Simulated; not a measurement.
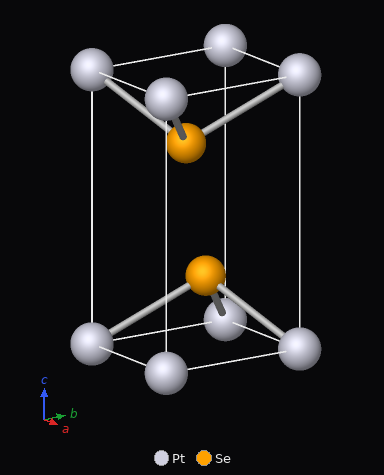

Drawn in the ball-and-stick manner and seen slightly off an axis. The conventional unit cell is outlined; an atom on or near a face, edge or corner is repeated at each equivalent position.

PtSe2, space group P-3m1 (No. 164), a = 3.67 Å, b = 3.67 Å, c = 4.83 Å, α = 90.00°, β = 90.00°, γ = 120.00°.

Results below were computed with DFT PBEsol, scalar-relativistic, plane waves, PAW; the settings were an energy cutoff of 420 eV, a 15×15×8 mesh of k-points, Gaussian smearing of 0.1 eV, no spin polarisation.

### Is the electronic structure metallic or gapped?

A metal: bands cross the Fermi level.

### What is the pressure at this volume?

The computed pressure is 25.0 GPa (compressed: it would expand). The stress isn't hydrostatic: its largest component is 27.4 GPa.

Provenance: a structure as deposited in the Crystallography Open Database. The cell was then strained or its atoms displaced on purpose. It went into a calculation with the program.

At this level of theory the cell isn't at rest (compressed, at 25 GPa and forces up to 3.2 eV/Å), so its distances can differ from those at equilibrium, the more so the softer the solid.

Cost: the PBEsol single point behind this (3 atoms in its input) took 19 s of wall time on one thread (processor not recorded). The program was a development build.
